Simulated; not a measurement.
# Soft modes of NbN

NbN in the cubic space group Fm3̄m, with a = 4.355 Å. The phonons were computed with LDA from force constants that density-functional perturbation theory gave on 4 × 4 × 4 wavevectors (a plane-wave cutoff of 420 eV and 20 × 20 × 20 k-points), at the computed lattice constants.

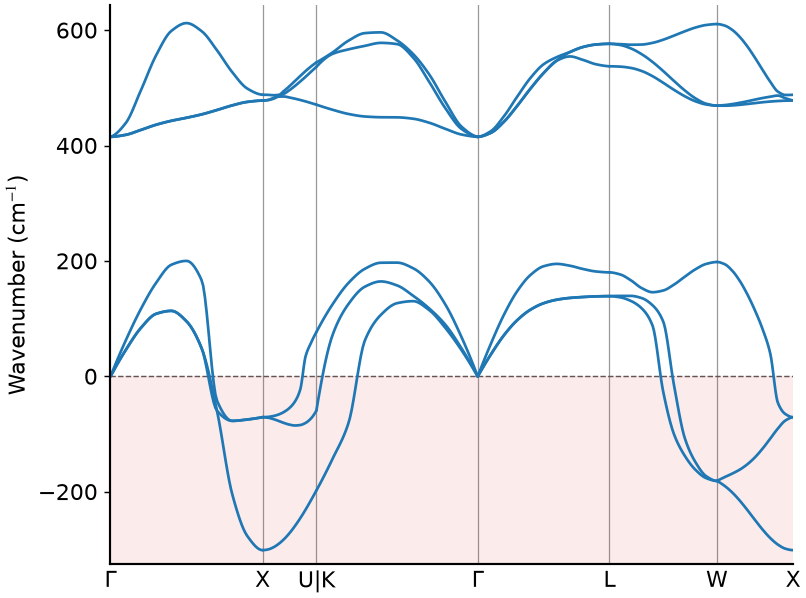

What lies below zero in the plot are imaginary frequencies. Three branches dip below zero; the softest mode has 301i cm⁻¹, at X. In the harmonic approximation the energy therefore falls when the atoms are displaced along that mode, so this structure of NbN isn't a minimum of the energy with LDA. In it Nb has 74 % of the kinetic energy. Interpolated over the whole Brillouin zone, roughly 14 % of the modes are imaginary.

Measured cost: 31 min on 4 threads of Intel Xeon at 2.50GHz (Skylake/Cascade Lake), shared host (DFPT phonons, LDA, NbN, 2 atoms, k-mesh 20×20×20, cutoff 420 eV, q-mesh 4×4×4).
